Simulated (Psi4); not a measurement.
**C2H3F3 (1,1,1-trifluoroethane): B3LYP/cc-pVDZ**

What is the energy change on altering one bond length of C2H3F3 (1,1,1-trifluoroethane) at B3LYP/cc-pVDZ? 

The results are computed with Psi4 1.11.

**Experimental background.**

From NIST CCCBDB, for the gas: dipole moment 2.32 D.

The results are compared with them further down.

## 1. The system as given

C2H3F3 has 8 atoms, charge 0, and is taken as a singlet. As SMILES, `CC(F)(F)F`. The coordinates come from a PBE0-D4/def2-TZVP relaxation.

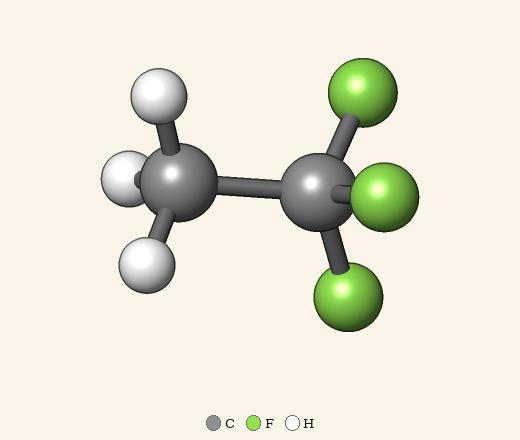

Viewed from a chosen angle; carbon grey, fluorine green, hydrogen white.

## 2. Energy and forces at B3LYP/cc-pVDZ

File job.in:

```
memory 1600 mb

molecule m {
  0 1
  C     -1.16293746    -0.26739625     0.89100587
  C      1.05371129     0.20768090    -0.80067696
  F      3.19892838    -0.72187538     0.17744528
  F      0.74681976    -0.86587251    -3.07590721
  F      1.42523144     2.68397801    -1.19033849
  H     -0.83450306     0.63457003     2.71156802
  H     -1.39461788    -2.29526135     1.15500061
  H     -2.85839974     0.51608420     0.02645617
  units bohr
  symmetry c1
  no_reorient
  no_com
}

set globals {
  basis                cc-pVDZ
  puream               true
  e_convergence        1e-09
  d_convergence        1e-08
  scf_type             pk
  dft_radial_points    99
  dft_spherical_points 590
}

e_tot, wfn = gradient('b3lyp', return_wfn=True)
oeprop(wfn, 'QUADRUPOLE', 'WIBERG_LOWDIN_INDICES', 'DIPOLE')
print_variables()
```

On the command line:

```sh
$ psi4 -i job.in -o job.out -n 1
```

job.out:

```text
[...]
  Running in c1 symmetry.
[...]
  Nuclear repulsion =  202.116393240640150
[...]
  Multiplicity = 1
[...]
  Nalpha       = 21
  Nbeta        = 21
[...]
    Number of basis functions: 85
[...]
   @RKS iter   1:  -377.37912712009620   -1.53146e-01   8.01925e-03 ADIIS/DIIS
[...]
   @RKS iter  11:  -377.57753215435633   -7.38964e-13   7.36821e-10 DIIS
[...]
    Orbital Energies [Eh]
    ---------------------
    Doubly Occupied:
       1A    -24.719332     2A    -24.719299     3A    -24.719273
       4A    -10.422606     5A    -10.211118     6A     -1.310110
       7A     -1.218924     8A     -1.218872     9A     -0.790647
      10A     -0.666918    11A     -0.586170    12A     -0.586154
      13A     -0.544974    14A     -0.461096    15A     -0.461094
      16A     -0.441724    17A     -0.441710    18A     -0.402651
      19A     -0.402634    20A     -0.397101    21A     -0.378264
[...]
  @RKS Final Energy:  -377.57753215435633
   => Energetics <=
    Nuclear Repulsion Energy =            202.1163932406401500
    One-Electron Energy =                -923.9984562578639498
    Two-Electron Energy =                 379.4170854556629706
    DFT Exchange-Correlation Energy =     -35.1125545927955116
    Empirical Dispersion Energy =           0.0000000000000000
    VV10 Nonlocal Energy =                  0.0000000000000000
    Total Energy =                       -377.5775321543563336
[...]
  -Total Gradient:
     Atom            X                  Y                   Z
    ------   -----------------  -----------------  -----------------
       1       -0.001347800065    -0.000318412078     0.001032006125
       2        0.004194545326     0.000968697734    -0.003158499854
       3       -0.009783421228     0.004547177337    -0.005055540206
       4        0.001953325446     0.005232342615     0.010478572979
       5       -0.001299808218    -0.011781714753     0.001500500199
       6       -0.000487983905    -0.002595316951    -0.005845841423
       7        0.001191020546     0.006211675099    -0.001177280680
       8        0.005582568093    -0.002243393097     0.002217224665
[...]
 Multipole Moments:
 ------------------------------------------------------------------------------------
     Multipole            Electronic (a.u.)      Nuclear  (a.u.)        Total (a.u.)
 ------------------------------------------------------------------------------------
 L = 1.  Multiply by 2.5417464519 to convert [e a0] to [Debye]
 Dipole X            :        -43.2446459           42.5959385           -0.6487073
 Dipole Y            :         -8.5019420            8.3631719           -0.1387701
 Dipole Z            :         32.8594219          -32.3642055            0.4952164
 Magnitude           :                                                    0.8278391
 L = 2.  Multiply by 1.3450342976 to convert [e a0^2] to [Debye ang]
 Quadrupole XX       :       -161.8466023          140.9876943          -20.8589080
 Quadrupole XY       :        -12.2252152           12.1997954           -0.0254198
[...]
```

Run time: 30 s. Hardware: 1 thread of Intel Xeon Platinum 8375C at 2.90GHz (Ice Lake), shared host; peak memory 0.82 GiB.

## 3. The distorted shape: the energy at B3LYP/cc-pVDZ

File c2h3f3.dat:

```
memory 1600 mb

molecule molecule1 {
  0 1
  C     -2.27133364    -0.50494994     1.73690208
  C      1.05371129     0.20768090    -0.80067696
  F      3.19892838    -0.72187538     0.17744528
  F      0.74681976    -0.86587251    -3.07590721
  F      1.42523144     2.68397801    -1.19033849
  H     -1.94289924     0.39701634     3.55746423
  H     -2.50301406    -2.53281504     2.00089682
  H     -3.96679592     0.27853051     0.87235238
  units bohr
  symmetry c1
  no_reorient
  no_com
}

set globals {
  basis                cc-pVDZ
  reference            rks
  puream               true
  e_convergence        1e-09
  d_convergence        1e-08
  scf_type             pk
  dft_radial_points    99
  dft_spherical_points 590
}

result, w = energy('b3lyp', return_wfn=True)
```

On the command line:

```sh
$ psi4 c2h3f3.dat c2h3f3.out -n 1
```

c2h3f3.out:

```text
[...]
  Running in c1 symmetry.
[...]
  Nuclear repulsion =  185.865489381038003
[...]
  Multiplicity = 1
[...]
  Nalpha       = 21
  Nbeta        = 21
[...]
    Number of basis functions: 85
[...]
   @RKS iter   1:  -377.15984331237019   -4.04375e-01   9.25568e-03 DIIS/ADIIS
[...]
   @RKS iter  10:  -377.47906346927266   -2.31239e-10   9.81180e-09 DIIS
[...]
    Orbital Energies [Eh]
    ---------------------
    Doubly Occupied:
       1A    -24.732637     2A    -24.732604     3A    -24.732577
       4A    -10.443754     5A    -10.238206     6A     -1.315051
       7A     -1.225899     8A     -1.225846     9A     -0.708894
      10A     -0.685594    11A     -0.586030    12A     -0.586012
      13A     -0.543032    14A     -0.463424    15A     -0.463422
      16A     -0.429465    17A     -0.429447    18A     -0.418168
      19A     -0.418151    20A     -0.405050    21A     -0.300996
[...]
  @RKS Final Energy:  -377.47906346927266
   => Energetics <=
    Nuclear Repulsion Energy =            185.8654893810380031
    One-Electron Energy =                -891.4381127119892199
    Two-Electron Energy =                 363.0481590568988963
    DFT Exchange-Correlation Energy =     -34.9545991952203110
    Empirical Dispersion Energy =           0.0000000000000000
    VV10 Nonlocal Energy =                  0.0000000000000000
    Total Energy =                       -377.4790634692726599
[...]
 Multipole Moments:
 ------------------------------------------------------------------------------------
     Multipole            Electronic (a.u.)      Nuclear  (a.u.)        Total (a.u.)
 ------------------------------------------------------------------------------------
 L = 1.  Multiply by 2.5417464519 to convert [e a0] to [Debye]
 Dipole X            :        -33.2151266           32.6203729           -0.5947537
 Dipole Y            :         -6.3523995            6.2251887           -0.1272109
 Dipole Z            :         25.2051809          -24.7511396            0.4540412
 Magnitude           :                                                    0.7589915
[...]
```

Run time: 21 s. Hardware: 1 thread of Intel Xeon Platinum 8375C at 2.90GHz (Ice Lake), shared host; peak memory 0.8 GiB.

## 4. Summary of results

Level: B3LYP/cc-pVDZ.

| quantity | value |
| --- | --- |
| first shape: total energy | -377.57753 Eh |
| first shape: dipole moment | 2.10 D |
| first shape: HOMO energy | -10.29 eV |
| first shape: LUMO energy | 1.83 eV |
| first shape: HOMO–LUMO gap | 12.12 eV |
| first shape: largest force on an atom | 0.614 eV/Å |
| distorted shape: total energy | -377.47906 Eh |
| distorted shape: dipole moment | 1.93 D |
| distorted shape: HOMO energy | -8.19 eV |
| distorted shape: LUMO energy | -1.50 eV |
| distorted shape: HOMO–LUMO gap | 6.69 eV |
| energy change with the C1–C2 bond stretched from 1.497 to 2.245 Å | 2.679 eV |

In words: With the C1–C2 bond stretched from 1.497 to 2.245 Å the energy rises by 2.68 eV (62 kcal/mol). The first shape isn't relaxed at this level, so the change isn't measured from a minimum. The largest force (first shape) is 0.61 eV/Å: the shape isn't a stationary point for this species at this level. Experiment gives 2.32 D for the dipole moment (NIST CCCBDB), so the computed value is 0.22 D (9 %) too low.
